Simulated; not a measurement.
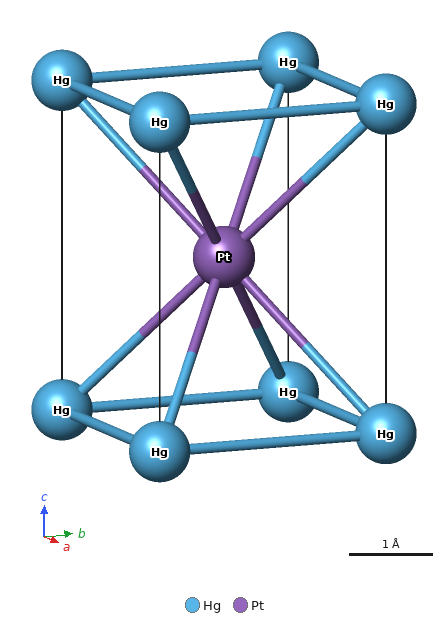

*The input geometry (ball-and-stick view of the cell of the calculation, seen slightly off an axis).*

Near neighbours in the crystal (not all of them lie inside the picture): Hg has 4 Hg at 2.99 Å and 8 Pt at 2.93 Å; Pt has 8 Hg at 2.93 Å and 4 Pt at 2.99 Å.

## Run report: HgPt, geometry relaxation (part 1 of 2)

The run: geometry relaxation of HgPt (P4/mmm, 2 atoms in the cell). Method and program: DFT PBE, scalar-relativistic, plane waves, PAW, no spin polarisation.

The structure derives from an entry of the Crystallography Open Database.

### The program's output
```
Engine: dft, aarch64-unknown-linux-gnu
Pseudopotentials: kind: paw
Pseudopotential: Hg, paw, valence charge 20, recommended cutoff 420 eV (normal), Hg.paw
Pseudopotential: Pt, paw, valence charge 18, recommended cutoff 420 eV (normal), Pt.paw
Functional definition: PBE
  parameter kappa = 0.804
  parameter beta = 0.06672455060314922
  exchange = pbe_x(kappa = kappa, mu = beta*pi^2/3)
  correlation = pbe_c(beta = beta)
Crystal: 2 atoms, lattice volume = 36.211 Å³
Basis set: ecut = 420 eV, 697 PW (Γ), exchange–correlation on 40×40×60 points (8 copies of the dense FFT grid, shifted against one another)
Bands: 23, of which v1, the nominal top of the filled ones, is band 19 counted from 1 (18 counted from 0)
Symmetry: 16 space group operations
Space group: P4/mmm (ITA 123), of the structure as read, at distance tolerance 3.3e-5 Å
k-points: 216 of 1960
Non-local potential: Hg, projectors of the file, l = 0: 3, l = 1: 2, l = 2: 2, l = 3: 1
Non-local potential: Pt, projectors of the file, l = 0: 3, l = 1: 2, l = 2: 2, l = 3: 1
PAW form: soft (Blöchl's): semilocal exchange-correlation on the pseudo side does not see the compensation charge
PAW one-centre angular grid: Hg, 590 points (default); XC on 64 Gauss nodes
PAW one-centre angular grid: Pt, 590 points (default); XC on 64 Gauss nodes
Initial density: superposition of atomic densities (neutral atoms: chi_scale 0, normalization atom), corrected by the library's trained network
Initial wavefunctions: pseudopotential atomic-orbital guess
Functional: x = pbe(κ = 0.804, μ = 0.2195149727645171), c = pbe(β = 0.06672455060314922)
SCF iter   1: F=—  HF=-26336.380722 eV  |F-HF|=—  |Δ(HF+E_count)|=         —  Δρ=5.35e-3  dr2=9.62e-3  ethr=1.77e-3  ⟨swp⟩=5.0  Hψ=18733  notcnv=0
preconditioner: auto → Kerker (q_TF=auto, 2.750 Å⁻¹)  [metal: Δε(μ)=0.014 eV  Ē_g=10.851 eV  σ=0.100 eV  W_gap=0.08  n_scr=14 (ndim 8)  ℏωp=28.9 eV  f_vac=0.000  D(μ)=0.89/eV (n_scr^D=6)]
SCF iter   2: F=—  HF=-26336.380758 eV  |F-HF|=—  |Δ(HF+E_count)|=   3.58e-5  Δρ=2.13e-3  dr2=1.28e-3  ethr=2.53e-5  ⟨swp⟩=2.1  Hψ=7699  notcnv=0
SCF iter   3: F=—  HF=-26336.380723 eV  |F-HF|=—  |Δ(HF+E_count)|=   3.47e-5  Δρ=7.36e-4  dr2=1.97e-4  ethr=3.38e-6  ⟨swp⟩=1.1  Hψ=5002  notcnv=0
SCF iter   4: F=—  HF=-26336.380706 eV  |F-HF|=—  |Δ(HF+E_count)|=   1.72e-5  Δρ=1.56e-4  dr2=1.36e-5  ethr=5.19e-7  ⟨swp⟩=2.7  Hψ=7676  notcnv=0
SCF iter   5: F=—  HF=-26336.380670 eV  |F-HF|=—  |Δ(HF+E_count)|=   3.61e-5  Δρ=3.95e-5  dr2=8.56e-7  ethr=3.57e-8  ⟨swp⟩=2.0  Hψ=6292  notcnv=0
SCF iter   6: F=-26336.380669 eV  HF=-26336.380669 eV  |F-HF|=2.96e-8  |Δ(HF+E_count)|=   1.27e-7  Δρ=1.33e-5  dr2=7.91e-8  ethr=2.63e-10  ⟨swp⟩=8.8  Hψ=31952  notcnv=0
SCF 1 converged in 6 iterations: F = -26336.380669 eV  dr2 = 7.91e-8
  greatest PAW one-centre occupation: 1.000 electrons in one spin orbital (limit 2), on the Hg atom at site 0 (counted from 0), in its partial waves of l = 0
relax step   1: F+E_penalty+E_count = -26336.38066935 eV  Δ(F+E_penalty+E_count) = +0.000e0 eV  max|allowed force component| = 4.240e-30 eV/Å  Δτ_max = 0.0000 Å  P = -0.292 GPa  Ω = 36.211 Å³  (6 SCF iters, dr2 threshold 1.00e-7 eV, accepted)
Crystal: 2 atoms, lattice volume = 36.011 Å³
Basis set: ecut = 420 eV, 693 PW (Γ), exchange–correlation on 40×40×60 points (8 copies of the dense FFT grid, shifted against one another)
Initial density: handed on by an earlier stage of this run
Initial wavefunctions: those handed on with the density
iter 1 solved again at ethr=1.39e-6 eV; its pass at ethr=3.10e-3 eV (dr2=5.26e-4 eV) is discarded
SCF iter   1: F=—  HF=-26336.387562 eV  |F-HF|=—  |Δ(HF+E_count)|=         —  Δρ=1.95e-3  dr2=5.15e-4  ethr=1.39e-6  ⟨swp⟩=1.1  Hψ=28036  notcnv=0
preconditioner: auto → Kerker (q_TF=auto, 2.753 Å⁻¹)  [metal: Δε(μ)=0.017 eV  Ē_g=10.864 eV  σ=0.100 eV  W_gap=0.09  n_scr=14 (ndim 8)  ℏωp=29.0 eV  f_vac=0.000  D(μ)=0.76/eV (n_scr^D=2)]
SCF iter   2: F=—  HF=-26336.387513 eV  |F-HF|=—  |Δ(HF+E_count)|=   4.89e-5  Δρ=1.06e-3  dr2=1.90e-4  ethr=1.35e-6  ⟨swp⟩=1.0  Hψ=4968  notcnv=0
SCF iter   3: F=—  HF=-26336.387460 eV  |F-HF|=—  |Δ(HF+E_count)|=   5.29e-5  Δρ=1.95e-4  dr2=2.17e-5  ethr=5.00e-7  ⟨swp⟩=1.0  Hψ=4980  notcnv=0
SCF iter   4: F=—  HF=-26336.387456 eV  |F-HF|=—  |Δ(HF+E_count)|=   4.22e-6  Δρ=7.85e-5  dr2=4.25e-6  ethr=5.71e-8  ⟨swp⟩=2.1  Hψ=7058  notcnv=0
SCF iter   5: F=-26336.387455 eV  HF=-26336.387455 eV  |F-HF|=3.70e-8  |Δ(HF+E_count)|=   9.62e-7  Δρ=1.74e-5  dr2=1.25e-7  ethr=5.26e-10  ⟨swp⟩=6.1  Hψ=30935  notcnv=0
SCF 2 converged in 5 iterations: F = -26336.387455 eV  dr2 = 1.25e-7
relax step   2: F+E_penalty+E_count = -26336.38745523 eV  Δ(F+E_penalty+E_count) = -6.786e-3 eV  max|allowed force component| = 1.195e-28 eV/Å  Δτ_max = 0.0000 Å  P = +0.473 GPa  Ω = 36.011 Å³  energy of the carried Pulay correction = +7.443e-5 eV  (5 SCF iters, dr2 threshold 2.00e-7 eV, accepted)
Crystal: 2 atoms, lattice volume = 36.467 Å³
Basis set: ecut = 420 eV, 717 PW (Γ), exchange–correlation on 40×40×60 points (8 copies of the dense FFT grid, shifted against one another)
iter 1 solved again at ethr=9.85e-7 eV; its pass at ethr=3.10e-3 eV (dr2=3.74e-4 eV) is discarded
SCF iter   1: F=—  HF=-26336.387001 eV  |F-HF|=—  |Δ(HF+E_count)|=         —  Δρ=1.70e-3  dr2=6.60e-4  ethr=9.85e-7  ⟨swp⟩=2.0  Hψ=27720  notcnv=0
eigensolver tolerance schedule calibrated: the retry pair's looser diagonalisation under-reported the residual by θ = 0.43 (0.12/decade); ethr = c·dr2/N_el runs at the constant in force after the calibration composes with the one it found (an armed cap, an earlier calibration), c = 6.5e-2
preconditioner: auto → Kerker (q_TF=auto, 2.747 Å⁻¹)  [metal: Δε(μ)=0.039 eV  Ē_g=10.766 eV  σ=0.100 eV  W_gap=0.21  n_scr=14 (ndim 8)  ℏωp=28.8 eV  f_vac=0.000  D(μ)=0.58/eV (n_scr^D=2)]
SCF iter   2: F=—  HF=-26336.386911 eV  |F-HF|=—  |Δ(HF+E_count)|=   8.94e-5  Δρ=8.84e-4  dr2=1.72e-4  ethr=9.85e-7  ⟨swp⟩=2.0  Hψ=5938  notcnv=0
SCF iter   3: F=—  HF=-26336.386884 eV  |F-HF|=—  |Δ(HF+E_count)|=   2.74e-5  Δρ=2.75e-4  dr2=3.67e-5  ethr=2.94e-7  ⟨swp⟩=2.0  Hψ=5935  notcnv=0
SCF iter   4: F=—  HF=-26336.386877 eV  |F-HF|=—  |Δ(HF+E_count)|=   7.14e-6  Δρ=7.28e-5  dr2=3.94e-6  ethr=6.31e-8  ⟨swp⟩=2.4  Hψ=6939  notcnv=0
SCF iter   5: F=-26336.386876 eV  HF=-26336.386876 eV  |F-HF|=3.64e-8  |Δ(HF+E_count)|=   1.06e-6  Δρ=1.65e-5  dr2=1.16e-7  ethr=3.43e-10  ⟨swp⟩=6.2  Hψ=31337  notcnv=0
SCF 3 converged in 5 iterations: F = -26336.386876 eV  dr2 = 1.16e-7
relax step   3: F+E_penalty+E_count = -26336.38687551 eV  Δ(F+E_penalty+E_count) = +5.797e-4 eV  max|allowed force component| = 5.088e-29 eV/Å  Δτ_max = 0.0000 Å  P = -1.299 GPa  Ω = 36.467 Å³  energy of the carried Pulay correction = -9.832e-5 eV  (5 SCF iters, dr2 threshold 2.00e-7 eV, rejected (line search))
Crystal: 2 atoms, lattice volume = 36.112 Å³
iter 1 solved again at ethr=1.07e-6 eV; its pass at ethr=3.10e-3 eV (dr2=4.07e-4 eV) is discarded
SCF iter   1: F=—  HF=-26336.388529 eV  |F-HF|=—  |Δ(HF+E_count)|=         —  Δρ=1.02e-3  dr2=2.57e-4  ethr=1.07e-6  ⟨swp⟩=2.0  Hψ=27978  notcnv=0
preconditioner: auto → Kerker (q_TF=auto, 2.752 Å⁻¹)  [metal: Δε(μ)=0.013 eV  Ē_g=10.847 eV  σ=0.100 eV  W_gap=0.08  n_scr=14 (ndim 8)  ℏωp=29.0 eV  f_vac=0.000  D(μ)=0.70/eV (n_scr^D=2)]
SCF iter   2: F=—  HF=-26336.388496 eV  |F-HF|=—  |Δ(HF+E_count)|=   3.37e-5  Δρ=5.13e-4  dr2=6.05e-5  ethr=6.76e-7  ⟨swp⟩=1.6  Hψ=5122  notcnv=0
SCF iter   3: F=—  HF=-26336.388466 eV  |F-HF|=—  |Δ(HF+E_count)|=   2.95e-5  Δρ=1.69e-4  dr2=1.29e-5  ethr=1.59e-7  ⟨swp⟩=1.1  Hψ=5025  notcnv=0
SCF iter   4: F=—  HF=-26336.388465 eV  |F-HF|=—  |Δ(HF+E_count)|=   1.36e-6  Δρ=4.13e-5  dr2=1.34e-6  ethr=3.39e-8  ⟨swp⟩=2.1  Hψ=6814  notcnv=0
SCF iter   5: F=—  HF=-26336.388465 eV  |F-HF|=—  |Δ(HF+E_count)|=   4.13e-7  Δρ=1.06e-5  dr2=5.61e-8  ethr=3.51e-9  ⟨swp⟩=2.2  Hψ=6787  notcnv=0
SCF iter   6: F=—  HF=-26336.388465 eV  |F-HF|=—  |Δ(HF+E_count)|=   5.95e-9  Δρ=3.92e-6  dr2=5.53e-9  ethr=1.48e-10  ⟨swp⟩=2.0  Hψ=7210  notcnv=0
SCF iter   7: F=—  HF=-26336.388465 eV  |F-HF|=—  |Δ(HF+E_count)|=  1.09e-10  Δρ=7.91e-7  dr2=2.08e-10  ethr=1.46e-11  ⟨swp⟩=2.4  Hψ=7847  notcnv=0
SCF iter   8: F=-26336.388465 eV  HF=-26336.388465 eV  |F-HF|=7.28e-12  |Δ(HF+E_count)|=  1.09e-11  Δρ=1.69e-7  dr2=1.25e-11  ethr=1.00e-12  ⟨swp⟩=3.8  Hψ=22609  notcnv=0
the search or the solves at the SCF's close seem to have found levels that the self-consistency loop had missed (the run counts 1). By its estimate they hold under 1e-12 electrons; where the run keeps them, the occupations were computed again with them
SCF 4 converged in 8 iterations: F = -26336.388465 eV  dr2 = 1.25e-11
relax step   4: F+E_penalty+E_count = -26336.38846504 eV  Δ(F+E_penalty+E_count) = -1.010e-3 eV  max|allowed force component| = 5.128e-29 eV/Å  Δτ_max = 0.0000 Å  P = +0.070 GPa  Ω = 36.112 Å³  energy of the carried Pulay correction = +3.576e-5 eV  (8 SCF iters, accepted)
Crystal: 2 atoms, lattice volume = 36.123 Å³
iter 1 solved again at ethr=4.09e-7 eV; its pass at ethr=3.10e-3 eV (dr2=1.55e-4 eV) is discarded
SCF iter   1: F=—  HF=-26336.388616 eV  |F-HF|=—  |Δ(HF+E_count)|=         —  Δρ=3.77e-4  dr2=2.28e-5  ethr=4.09e-7  ⟨swp⟩=3.0  Hψ=26743  notcnv=0
preconditioner: auto → Kerker (q_TF=auto, 2.751 Å⁻¹)  [metal: Δε(μ)=0.029 eV  Ē_g=10.845 eV  σ=0.100 eV  W_gap=0.16  n_scr=14 (ndim 8)  ℏωp=29.0 eV  f_vac=0.000  D(μ)=0.64/eV (n_scr^D=2)]
SCF iter   2: F=—  HF=-26336.388595 eV  |F-HF|=—  |Δ(HF+E_count)|=   2.17e-5  Δρ=2.07e-4  dr2=8.49e-6  ethr=6.00e-8  ⟨swp⟩=1.1  Hψ=4981  notcnv=0
SCF iter   3: F=—  HF=-26336.388594 eV  |F-HF|=—  |Δ(HF+E_count)|=   8.58e-7  Δρ=4.93e-5  dr2=1.44e-6  ethr=2.23e-8  ⟨swp⟩=1.0  Hψ=4972  notcnv=0
SCF iter   4: F=—  HF=-26336.388594 eV  |F-HF|=—  |Δ(HF+E_count)|=   3.36e-7  Δρ=1.71e-5  dr2=1.84e-7  ethr=3.79e-9  ⟨swp⟩=2.3  Hψ=7114  notcnv=0
SCF iter   5: F=-26336.388593 eV  HF=-26336.388593 eV  |F-HF|=1.64e-10  |Δ(HF+E_count)|=   4.36e-8  Δρ=3.17e-6  dr2=2.73e-9  ethr=1.85e-10  ⟨swp⟩=7.1  Hψ=27531  notcnv=0
SCF 5 converged in 5 iterations: F = -26336.388593 eV  dr2 = 2.73e-9
relax step   5: F+E_penalty+E_count = -26336.38859349 eV  Δ(F+E_penalty+E_count) = -1.284e-4 eV  max|allowed force component| = 1.637e-29 eV/Å  Δτ_max = 0.0000 Å  P = +0.032 GPa  Ω = 36.123 Å³  energy of the carried Pulay correction = +3.147e-5 eV  (5 SCF iters, dr2 threshold 7.02e-8 eV, accepted)
Basis set: ecut = 420 eV, 717 PW (Γ), exchange–correlation on 48×48×54 points (8 copies of the dense FFT grid, shifted against one another)
Initial wavefunctions: pseudopotential atomic-orbital guess (no wavefunctions were taken with the density)
iter 1 solved again at ethr=1.34e-8 eV; its pass at ethr=3.10e-3 eV (dr2=5.10e-6 eV) is discarded
SCF iter   1: F=—  HF=-26336.388429 eV  |F-HF|=—  |Δ(HF+E_count)|=         —  Δρ=2.89e-4  dr2=9.53e-7  ethr=1.34e-8  ⟨swp⟩=3.0  Hψ=31972  notcnv=0
SCF iter   2: F=—  HF=-26336.388509 eV  |F-HF|=—  |Δ(HF+E_count)|=   8.05e-5  Δρ=1.47e-4  dr2=2.46e-7  ethr=2.51e-9  ⟨swp⟩=1.0  Hψ=4968  notcnv=0
SCF iter   3: F=—  HF=-26336.388534 eV  |F-HF|=—  |Δ(HF+E_count)|=   2.45e-5  Δρ=3.16e-6  dr2=1.40e-9  ethr=6.47e-10  ⟨swp⟩=2.1  Hψ=7072  notcnv=0
SCF iter   4: F=—  HF=-26336.388534 eV  |F-HF|=—  |Δ(HF+E_count)|=   1.79e-9  Δρ=9.03e-7  dr2=2.03e-10  ethr=3.69e-12  ⟨swp⟩=2.0  Hψ=7910  notcnv=0
SCF iter   5: F=-26336.388534 eV  HF=-26336.388534 eV  |F-HF|=1.09e-11  |Δ(HF+E_count)|=  2.91e-11  Δρ=1.98e-7  dr2=1.60e-11  ethr=1.00e-12  ⟨swp⟩=4.1  Hψ=21474  notcnv=0
SCF 6 converged in 5 iterations: F = -26336.388534 eV  dr2 = 1.60e-11
relax step   6: F+E_penalty+E_count = -26336.38853356 eV  Δ(F+E_penalty+E_count) = +5.992e-5 eV  max|allowed force component| = 1.814e-29 eV/Å  Δτ_max = 0.0000 Å  P = +0.030 GPa  Ω = 36.123 Å³  stress off target by 4.96e-2 GPa  SCF on the basis re-selected at this cell (its energy is not comparable with the rows above)  (5 SCF iters)
```

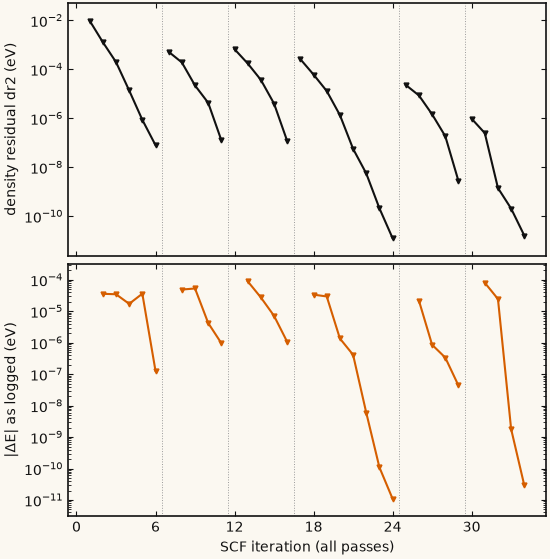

*Convergence of the self-consistent field: density residual dr2 and size of the energy change against the SCF iteration. The dotted lines part the SCF passes of the relaxation: geometry steps, rejected trials and re-solves on a re-selected basis.*

The 6 passes take 5 to 8 iterations each, 34 in all.

Timing: the PBE cell relaxation behind this (2 atoms in its input) took 94 s on one thread of Arm Neoverse N1, with a peak memory of 0.43 GiB. Command: `dft run input.yaml --threads 1 --pin off --max-ram 2048MiB --backend cpu --events-out ev --progress --plain --runs-dir out`. The host was shared, so the time is rough. The program was a development build.
